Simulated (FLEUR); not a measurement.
## Fe3Ge: energy against a fixed spin moment

Wanted: E(M) for Fe3Ge, with its minima.

Method: PBE; all-electron FLAPW, Dirac cores, scalar-relativistic bands, in FLEUR MaX-R8.1.

## 1. The starting structure

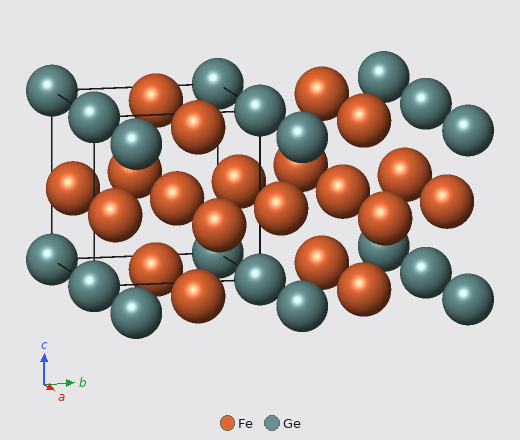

The starting structure, seen slightly off an axis (iron orange, germanium teal). 2×2×1 cells are drawn. Some periodic images of atoms are drawn too.

Structure file:

```
Fe Ge
1.0
     3.66050    0.00000    0.00000
     0.00000    3.66050    0.00000
     0.00000    0.00000    3.66050
Fe Ge
3 1
Cartesian
  0.0000 1.8303 1.8303
  1.8303 1.8303 0.0000
  1.8303 0.0000 1.8303
  0.0000 0.0000 0.0000
```

The cell comes from a database of computed structures and need not be the stable phase.

## 2. The free run

The free run tells which range of moments is worth scanning.

inpgen writes inp.xml from crystal.txt; cutoffs, mixing, functional, smearing and local orbitals are then set in the file. The k list default-1 (kpts.xml, not shown) is a Γ-centred 8×8×8 mesh; where the ranks do not divide the number of points, some are split in two of half the weight.

File inp.xml:

```
<?xml version="1.0" encoding="UTF-8" standalone="no"?>
<fleurInput fleurInputVersion="0.39">
   <comment>
      Fe3Ge
   </comment>
   <calculationSetup>
      <cutoffs Kmax="3.6" Gmax="10.8" GmaxXC="10.8" numbands="0"/>
      <scfLoop itmax="90" minDistance="0.00002" maxIterBroyd="15" imix="Anderson" alpha="0.05" precondParam="0.0" spinf="2.0" sdNocoIR="T"/>
      <coreElectrons ctail="T" frcor="F" kcrel="0" coretail_lmax="0"/>
      <xcFunctional name="pbe" relativisticCorrections="F"/>
      <magnetism jspins="2"/>
      <soc l_soc="F" theta="0.0" phi="0.0" spav="F"/>
      <expertModes spex="0" secvar="F"/>
      <geometryOptimization l_f="F" forcealpha="1.0" forcemix="BFGS" epsdisp="0.00001" epsforce="0.00001"/>
      <ldaU l_linMix="F" mixParam="0.05" spinf="1.0"/>
   </calculationSetup>
   <cell>
      <bzIntegration valenceElectrons="62.0" mode="hist" fermiSmearingEnergy="0.00110248">
         <kPointListSelection listName="default-1"/>
         <xi:include xmlns:xi="http://www.w3.org/2001/XInclude" href="kpts.xml"> </xi:include>
      </bzIntegration>
      <xi:include xmlns:xi="http://www.w3.org/2001/XInclude" href="sym.xml"> </xi:include>
      <bulkLattice scale="1.0">
         <bravaisMatrix>
            <row-1>    6.9173434617558840     0.0000000000000000     0.0000000000000000</row-1>
            <row-2>    0.0000000000000000     6.9173434617558840     0.0000000000000000</row-2>
            <row-3>    0.0000000000000000     0.0000000000000000     6.9173434617558840</row-3>
         </bravaisMatrix>
      </bulkLattice>
   </cell>
   <atomSpecies>
      <species name="Iron (Fe) 2.800" element="Fe" atomicNumber="26">
         <mtSphere radius="2.38" gridPoints="787" logIncrement="0.016"/>
         <atomicCutoffs lmax="8" lnonsphr="6"/>
         <electronConfig flipSpins="F">
            <coreConfig>(1s1/2) (2s1/2) (2p1/2) (2p3/2)</coreConfig>
            <valenceConfig>(3s1/2) (3p1/2) (3p3/2) (4s1/2) (3d3/2) (3d5/2)</valenceConfig>
            <stateOccupation state="(3d3/2)" spinUp="1.4" spinDown="1.0"/>
            <stateOccupation state="(3d5/2)" spinUp="3.0" spinDown="0.6"/>
         </electronConfig>
         <energyParameters s="4" p="4" d="3" f="4"/>
         <lo type="SCLO" l="0" n="3" eDeriv="0"/>
         <lo type="SCLO" l="1" n="3" eDeriv="0"/>
      </species>
      <species name="Germanium (Ge)" element="Ge" atomicNumber="32">
         <mtSphere radius="2.38" gridPoints="787" logIncrement="0.016"/>
         <atomicCutoffs lmax="8" lnonsphr="6"/>
         <electronConfig flipSpins="F">
            <coreConfig>(1s1/2) (2s1/2) (2p1/2) (2p3/2) (3s1/2) (3p1/2) (3p3/2)</coreConfig>
            <valenceConfig>(4s1/2) (3d3/2) (3d5/2) (4p1/2) (4p3/2)</valenceConfig>
            <stateOccupation state="(4p1/2)" spinUp="0.333333" spinDown="0.333333"/>
            <stateOccupation state="(4p3/2)" spinUp="0.666667" spinDown="0.666667"/>
         </electronConfig>
         <energyParameters s="4" p="4" d="3" f="4"/>
      </species>
   </atomSpecies>
   <atomGroups>
      <atomGroup species="Iron (Fe) 2.800">
         <relPos label="                   1">.0000000000 1.000/2.000 1.000/2.000</relPos>
         <relPos label="                   2">1.000/2.000 1.000/2.000 .0000000000</relPos>
         <relPos label="                   3">1.000/2.000 .0000000000 1.000/2.000</relPos>
         <force calculate="T" relaxXYZ="TTT"/>
      </atomGroup>
      <atomGroup species="Germanium (Ge)">
         <relPos label="                   4">.0000000000 .0000000000 .0000000000</relPos>
         <force calculate="T" relaxXYZ="TTT"/>
      </atomGroup>
   </atomGroups>
   <output dos="F" band="F" slice="F">
      <bandDOS minEnergy="-.5*Htr" maxEnergy="0.5*Htr" sigma="0.015" storeEVData="T"/>
      <plotting iplot="0" polar="F">
         <plot TwoD="T" vec1="  1.0  0.0  0.0" vec2="  0.0  1.0  0.0" vec3="  0.0  0.0  1.0" zero="  0.0  0.0  0.0" file="plot"/>
      </plotting>
      <moessbauerParams electricFieldGradient="F" isomerShift="F" coreHyperfine="F" valenceHyperfine="F"/>
   </output>
</fleurInput>
```

File crystal.txt:

```
Fe3Ge
&input film=F cartesian=F /
3.66050052000  0.00000000000  0.00000000000
0.00000000000  3.66050052000  0.00000000000
0.00000000000  0.00000000000  3.66050052000
1.8897261246
1.0 1.0 1.0

4
26 0.00000000000  0.50000000000  0.50000000000 : 2.800
26 0.50000000000  0.50000000000  0.00000000000 : 2.800
26 0.50000000000  0.00000000000  0.50000000000 : 2.800
32 0.00000000000  0.00000000000  0.00000000000

&kpt div1=8 div2=8 div3=8 gamma=T /
```

Launch:

```bash
> OMP_NUM_THREADS=1 inpgen -f crystal.txt > inpgen.log  # inp.xml is then edited as shown
> OMP_NUM_THREADS=1 mpirun -n 4 fleur_MPI > fleur.log
```

Output:

```text
Welcome to FLEUR        (www.flapw.de)
      MaX-Release 8.1          (www.max-centre.eu)

 ========== k-point set info ==========
 Selected k-point list: default-1
 k-point list type: mesh
 0 x 0 x 0
 Number of k points: 36

 ------------Calculation Setup---------------------------
 Number of MPI-tasks      :            4
 Number of PE/node        :            4
 Number of OMP-threads    :            1
 k-points in parallel     :            4
 pe's per k-point         :            1
 No of k-point loops      :            9
 Eigenvalue solver        :       lapack
 Number of basis functions:          304
 Approximate size of matrices (H+S) per k-point:         0.001 GB
 --------------------------------------------------------
 Iteration:     1   Distance:      11.70793829 me/bohr^3
 Iteration:     2   Distance:      11.18990643 me/bohr^3
 Iteration:     3   Distance:       7.10692991 me/bohr^3
 Iteration:     4   Distance:       4.36099591 me/bohr^3
 Iteration:     5   Distance:       3.73624460 me/bohr^3
 Iteration:     6   Distance:       1.42906059 me/bohr^3
 Iteration:     7   Distance:       1.49716894 me/bohr^3
 Iteration:     8   Distance:       0.84015396 me/bohr^3
 Iteration:     9   Distance:       0.88257316 me/bohr^3
 Iteration:    10   Distance:       0.22218648 me/bohr^3
 Iteration:    11   Distance:       0.33349557 me/bohr^3
 Iteration:    12   Distance:       0.03650840 me/bohr^3
 Iteration:    13   Distance:       0.02563427 me/bohr^3
 Iteration:    14   Distance:       0.01859008 me/bohr^3
 Iteration:    15   Distance:       0.01224862 me/bohr^3
 Iteration:    16   Distance:       0.01189626 me/bohr^3
 Iteration:    17   Distance:       0.00738272 me/bohr^3
 Iteration:    18   Distance:       0.00171405 me/bohr^3
 Iteration:    19   Distance:       0.00079279 me/bohr^3
 Iteration:    20   Distance:       0.00042402 me/bohr^3
 Iteration:    21   Distance:       0.00012234 me/bohr^3
 Iteration:    22   Distance:       0.00002208 me/bohr^3
 Iteration:    23   Distance:       0.00000612 me/bohr^3

 ********************************************************************
 Run finished successfully
 Stop message:
   all done
 ********************************************************************

--- out.xml (last complete iteration) ---
<iteration numberForCurrentRun="   23" overallNumber="   23">
         <energyParameters units="Htr">
            <atomicEP atomType="1" spin="1" branch="4s" branchLowest="-2.86" branchHighest="1.69" value="0.2187088692"/>
            <atomicEP atomType="1" spin="1" branch="4p" branchLowest="-1.60" branchHighest="2.24" value="0.3517907227"/>
            <atomicEP atomType="1" spin="1" branch="3d" branchLowest="-9.99" branchHighest="0.40" value="0.2888349934"/>
            <atomicEP atomType="1" spin="1" branch="4f" branchLowest="-9.99" branchHighest="3.34" value="0.6652245696"/>
            <loAtomicEP atomType="1" spin="1" branch="3s" branchLowest="-29.50" branchHighest="-2.86" value="-2.8640437935"/>
            <loAtomicEP atomType="1" spin="1" branch="3p" branchLowest="-25.04" branchHighest="-1.60" value="-1.6172466618"/>
            <atomicEP atomType="2" spin="1" branch="4s" branchLowest="-5.65" branchHighest="0.78" value="0.0228666918"/>
            <atomicEP atomType="2" spin="1" branch="4p" branchLowest="-3.71" branchHighest="1.41" value="0.2509878198"/>
            <atomicEP atomType="2" spin="1" branch="3d" branchLowest="-9.99" branchHighest="-0.52" value="-0.5332723188"/>
            <atomicEP atomType="2" spin="1" branch="4f" branchLowest="-9.99" branchHighest="3.25" value="0.6205511268"/>
            <atomicEP atomType="1" spin="2" branch="4s" branchLowest="-2.76" branchHighest="1.76" value="0.2182888396"/>
            <atomicEP atomType="1" spin="2" branch="4p" branchLowest="-1.51" branchHighest="2.31" value="0.3451730636"/>
            <atomicEP atomType="1" spin="2" branch="3d" branchLowest="-9.99" branchHighest="0.50" value="0.3545812166"/>
            <atomicEP atomType="1" spin="2" branch="4f" branchLowest="-9.99" branchHighest="3.40" value="0.6538659415"/>
            <loAtomicEP atomType="1" spin="2" branch="3s" branchLowest="-29.46" branchHighest="-2.76" value="-2.7685134299"/>
            <loAtomicEP atomType="1" spin="2" branch="3p" branchLowest="-25.01" branchHighest="-1.51" value="-1.5240561403"/>
            <atomicEP atomType="2" spin="2" branch="4s" branchLowest="-5.65" branchHighest="0.78" value="0.0071833701"/>
            <atomicEP atomType="2" spin="2" branch="4p" branchLowest="-3.71" branchHighest="1.40" value="0.2316311592"/>
            <atomicEP atomType="2" spin="2" branch="3d" branchLowest="-9.99" branchHighest="-0.53" value="-0.5342741028"/>
            <atomicEP atomType="2" spin="2" branch="4f" branchLowest="-9.99" branchHighest="3.24" value="0.5990725695"/>
         </energyParameters>
         <bandgap value="0.0203572746" units="eV"/>
         <sumValenceSingleParticleEnergies value="-43.1878369919" units="Htr"/>
         <FermiEnergy value="0.3865792197" units="Htr"/>
         <valenceDensity>
            <mtCharges spin="1">
               <mtCharge atomType="1" total="8.7050612" s="1.2010243" p="3.2158270" d="4.2683694" f="0.0154416"/>
               <mtCharge atomType="2" total="6.2592422" s="0.5725965" p="0.6338296" d="5.0265890" f="0.0201207"/>
            </mtCharges>
            <mtCharges spin="2">
               <mtCharge atomType="1" total="6.4366421" s="1.1969858" p="3.2237578" d="1.9987362" f="0.0142804"/>
               <mtCharge atomType="2" total="6.4031148" s="0.5712463" p="0.7944393" d="5.0180141" f="0.0155646"/>
            </mtCharges>
            <spinDependentCharge spin="1" total="34.2804780" interstitial="1.9060522" mtSpheres="32.3744258"/>
            <spinDependentCharge spin="2" total="27.7195220" interstitial="2.0064811" mtSpheres="25.7130409"/>
            <totalCharge value="62.0000000000"/>
         </valenceDensity>
         <coreStates atomType="     1" atomicNumber=" 26" spin="1" kinEnergy="    574.6580626933" eigValSum="   -361.1421380945" lostElectrons=" 0.000000">
            <state n="1" l="0" j="0.5" energy="-256.5179250188" weight="1.0000000000"/>
            <state n="2" l="0" j="0.5" energy="-29.5008682888" weight="1.0000000000"/>
            <state n="2" l="1" j="0.5" energy="-25.3466181890" weight="1.0000000000"/>
            <state n="2" l="1" j="1.5" energy="-24.8883632990" weight="2.0000000000"/>
         </coreStates>
         <coreStates atomType="     1" atomicNumber=" 26" spin="2" kinEnergy="    575.0899629085" eigValSum="   -361.0046692725" lostElectrons=" 0.000000">
            <state n="1" l="0" j="0.5" energy="-256.5181846248" weight="1.0000000000"/>
            <state n="2" l="0" j="0.5" energy="-29.4587501782" weight="1.0000000000"/>
            <state n="2" l="1" j="0.5" energy="-25.3153645893" weight="1.0000000000"/>
            <state n="2" l="1" j="1.5" energy="-24.8561849401" weight="2.0000000000"/>
         </coreStates>
         <coreStates atomType="     2" atomicNumber=" 32" spin="1" kinEnergy="    993.1518185263" eigValSum="   -599.3297973500" lostElectrons=" 0.000189">
            <state n="1" l="0" j="0.5" energy="-402.1593052888" weight="1.0000000000"/>
            <state n="2" l="0" j="0.5" energy="-49.8577149589" weight="1.0000000000"/>
            <state n="2" l="1" j="0.5" energy="-44.2869237250" weight="1.0000000000"/>
            <state n="2" l="1" j="1.5" energy="-43.1156453962" weight="2.0000000000"/>
            <state n="3" l="0" j="0.5" energy="-5.6545260722" weight="1.0000000000"/>
            <state n="3" l="1" j="0.5" energy="-3.8181394941" weight="1.0000000000"/>
            <state n="3" l="1" j="1.5" energy="-3.6609485094" weight="2.0000000000"/>
         </coreStates>
         <coreStates atomType="     2" atomicNumber=" 32" spin="2" kinEnergy="    993.1494808488" eigValSum="   -599.3324018338" lostElectrons=" 0.000192">
            <state n="1" l="0" j="0.5" energy="-402.1596868627" weight="1.0000000000"/>
            <state n="2" l="0" j="0.5" energy="-49.8577407741" weight="1.0000000000"/>
            <state n="2" l="1" j="0.5" energy="-44.2871718799" weight="1.0000000000"/>
            <state n="2" l="1" j="1.5" energy="-43.1158788560" weight="2.0000000000"/>
            <state n="3" l="0" j="0.5" energy="-5.6548354304" weight="1.0000000000"/>
            <state n="3" l="1" j="0.5" energy="-3.8185234672" weight="1.0000000000"/>
            <state n="3" l="1" j="1.5" energy="-3.6613428537" weight="2.0000000000"/>
         </coreStates>
         <allElectronCharges>
            <spinDependentCharge spin="1" total="58.2804780" interstitial="1.9062257" mtSpheres="56.3742523"/>
            <spinDependentCharge spin="2" total="51.7195220" interstitial="2.0066572" mtSpheres="49.7128648"/>
            <totalCharge value="109.9999999877"/>
         </allElectronCharges>
         <magneticMomentsInMTSpheres units="muBohr">
            <globalMagMoment atomType="1" vec="0.00000   0.00000   2.26842"/>
            <localMagMoment atomType="1" vec="0.00000   0.00000   2.26842"/>
            <globalMagMoment atomType="2" vec="0.00000   0.00000  -0.14387"/>
            <localMagMoment atomType="2" vec="0.00000   0.00000  -0.14387"/>
         </magneticMomentsInMTSpheres>
         <moessbauerParams unitsHFF="kG" unitsIS="e/bohr^3" unitsEFG="Htr/bohr^2">
         </moessbauerParams>
         <totalEnergy value="    -5917.5012849882" units="Htr">
            <sumOfEigenvalues value="    -3408.2904582765">
               <coreElectrons value="-3365.1026212846"/>
               <valenceElectrons value="-43.1878369919"/>
            </sumOfEigenvalues>
            <densityCoulombPotentialIntegral value="-9100.6846487526"/>
            <densityEffectivePotentialIntegral value="-9422.4348479830"/>
            <chargeDenXCDenIntegral value="-247.7057097572"/>
            <FockExchangeEnergyValence value="0.0000000000"/>
            <FockExchangeEnergyCore value="0.0000000000"/>
            <atomTypeDependentContributions atomType="1">
               <electronNucleiInteractionDifferentMTs value="4564.7872607269"/>
               <MadelungTerm value="-27.6129724984"/>
            </atomTypeDependentContributions>
            <atomTypeDependentContributions atomType="2">
               <electronNucleiInteractionDifferentMTs value="2527.3822828936"/>
               <MadelungTerm value="-13.8151244424"/>
            </atomTypeDependentContributions>
            <tkbTimesEntropy value="0.0002029448"/>
            <freeEnergy value="-5917.5014879329"/>
            <extrapolationTo0K value="-5917.5013864606"/>
         </totalEnergy>
         <densityConvergence units="me/bohr^3">
            <chargeDensity spin="1" distance="0.0000035187"/>
            <chargeDensity spin="2" distance="0.0000042399"/>
            <overallChargeDensity distance="0.0000048262"/>
            <spinDensity distance="0.0000061174"/>
         </densityConvergence>
      </iteration>
```

It took 25 s on 4 MPI ranks of Arm Neoverse V1, shared host; peak memory 0.21 GiB; 99 s of CPU time.

Spin moment in the muffin-tin sphere by atom:

```csv
atom,spin moment in the muffin-tin sphere (μB)
Fe1,2.27
Fe2,2.27
Fe3,2.27
Ge4,-0.14
```

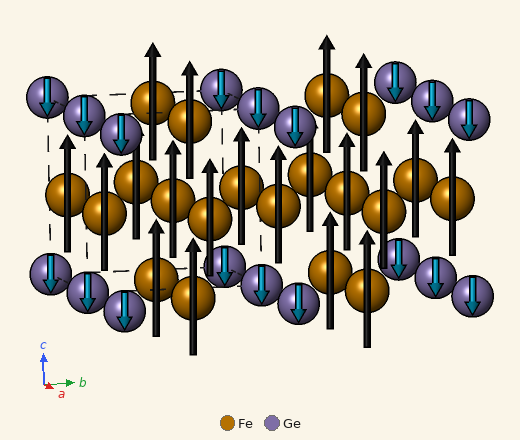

Spin moment in the muffin-tin sphere as arrows, the longest 2.27 μB. Up and down stand for the sign. Arrows give size and sign along the axis of quantisation, drawn up and down the page. Each arrow also spans its atom, so small moments look longer than they are. The two directions have two colours. 2×2×1 cells are drawn. Some periodic images of atoms are drawn too.

This step gave:

| Quantity | Value |
| --- | --- |
| free energy | -161023.4186 eV |
| program's band gap on this mesh (in a metal only a level spacing) | 0.02036 eV |
| magnetization | 6.561 μB |
| final state | ferromagnetic, with opposed induced moments |

After 23 cycles the largest moment stands at 2.27 μB.

## 3. No spin polarisation

inp.xml: that of step 2 with these lines changed.

```diff
@@ -10,3 +10,3 @@
       <xcFunctional name="pbe" relativisticCorrections="F"/>
-      <magnetism jspins="2"/>
+      <magnetism jspins="1"/>
       <soc l_soc="F" theta="0.0" phi="0.0" spav="F"/>
@@ -31,3 +31,3 @@
    <atomSpecies>
-      <species name="Iron (Fe) 2.800" element="Fe" atomicNumber="26">
+      <species name="Iron (Fe)" element="Fe" atomicNumber="26">
          <mtSphere radius="2.38" gridPoints="787" logIncrement="0.016"/>
@@ -37,4 +37,4 @@
             <valenceConfig>(3s1/2) (3p1/2) (3p3/2) (4s1/2) (3d3/2) (3d5/2)</valenceConfig>
-            <stateOccupation state="(3d3/2)" spinUp="1.4" spinDown="1.0"/>
-            <stateOccupation state="(3d5/2)" spinUp="3.0" spinDown="0.6"/>
+            <stateOccupation state="(3d3/2)" spinUp="1.200000" spinDown="1.200000"/>
+            <stateOccupation state="(3d5/2)" spinUp="1.800000" spinDown="1.800000"/>
          </electronConfig>
@@ -57,3 +57,3 @@
    <atomGroups>
-      <atomGroup species="Iron (Fe) 2.800">
+      <atomGroup species="Iron (Fe)">
          <relPos label="                   1">.0000000000 1.000/2.000 1.000/2.000</relPos>
```

File crystal.txt:

```
Fe3Ge
&input film=F cartesian=F /
3.66050052000  0.00000000000  0.00000000000
0.00000000000  3.66050052000  0.00000000000
0.00000000000  0.00000000000  3.66050052000
1.8897261246
1.0 1.0 1.0

4
26 0.00000000000  0.50000000000  0.50000000000
26 0.50000000000  0.50000000000  0.00000000000
26 0.50000000000  0.00000000000  0.50000000000
32 0.00000000000  0.00000000000  0.00000000000

&kpt div1=8 div2=8 div3=8 gamma=T /
```

Output:

```text
[banner, memory and clock lines left out]
Welcome to FLEUR        (www.flapw.de)
      MaX-Release 8.1          (www.max-centre.eu)

 ========== k-point set info ==========
 Selected k-point list: default-1
 k-point list type: mesh
 0 x 0 x 0
 Number of k points: 36

 [... set-up left out ...]
 Iteration:     1   Distance:       9.11691038 me/bohr^3
 Iteration:     2   Distance:       7.93667326 me/bohr^3
 Iteration:     3   Distance:       5.73505145 me/bohr^3
 Iteration:     4   Distance:       2.41190481 me/bohr^3
 Iteration:     5   Distance:       2.09499019 me/bohr^3
 Iteration:     6   Distance:       1.08512418 me/bohr^3
 Iteration:     7   Distance:       0.99117602 me/bohr^3
 Iteration:     8   Distance:       0.29104866 me/bohr^3
[... lines left out ...]
 Iteration:    14   Distance:       0.00050813 me/bohr^3
 Iteration:    15   Distance:       0.00022607 me/bohr^3
 Iteration:    16   Distance:       0.00019530 me/bohr^3
 Iteration:    17   Distance:       0.00006233 me/bohr^3
 Iteration:    18   Distance:       0.00003356 me/bohr^3
 Iteration:    19   Distance:       0.00000393 me/bohr^3

 ********************************************************************
 Run finished successfully
 Stop message:
   all done
 ********************************************************************

--- out.xml (last complete iteration) ---
<iteration numberForCurrentRun="   19" overallNumber="   19">
         [... left out ...]
         <bandgap value="0.0107931010" units="eV"/>
         <sumValenceSingleParticleEnergies value="-43.2771689665" units="Htr"/>
         <FermiEnergy value="0.3640008431" units="Htr"/>
         [... left out ...]
         <totalEnergy value="    -5917.4458394149" units="Htr">
            <sumOfEigenvalues value="    -3408.8140523348">
               <coreElectrons value="-3365.5368833682"/>
               <valenceElectrons value="-43.2771689665"/>
            </sumOfEigenvalues>
         [... left out ...]
            <freeEnergy value="-5917.4472334754"/>
            <extrapolationTo0K value="-5917.4465364451"/>
         </totalEnergy>
         <densityConvergence units="me/bohr^3">
            <chargeDensity spin="1" distance="0.0000039330"/>
         </densityConvergence>
      </iteration>
```

It took 12 s on 4 MPI ranks; peak memory 0.19 GiB.

This step gave:

```
free energy                                                       : -161021.9423 eV
program's band gap on this mesh (in a metal only a level spacing) : 0.01079 eV
final state                                                       : non-magnetic (no spin polarisation)
```

Its energy lies +1476.3 meV a cell from the free run's.

(Continued in part 2 of 2.)

[Logs and program files are shortened in this print: banners, set-up blocks, solver, clock and traceback lines can be left out without a mark of their own.]

[Logs are printed without paths, hosts, clocks, repeated set-up lines and the standing remarks that a program may print on its own settings, such as how far it seeks lower states.]

[Hosts, paths, dates, database ids (printed as entryN), source tags and the programs' standing remarks are cut or masked in the printed files.]

[Where a cell is said to come from a database of computed structures, the database is the Materials Project.]
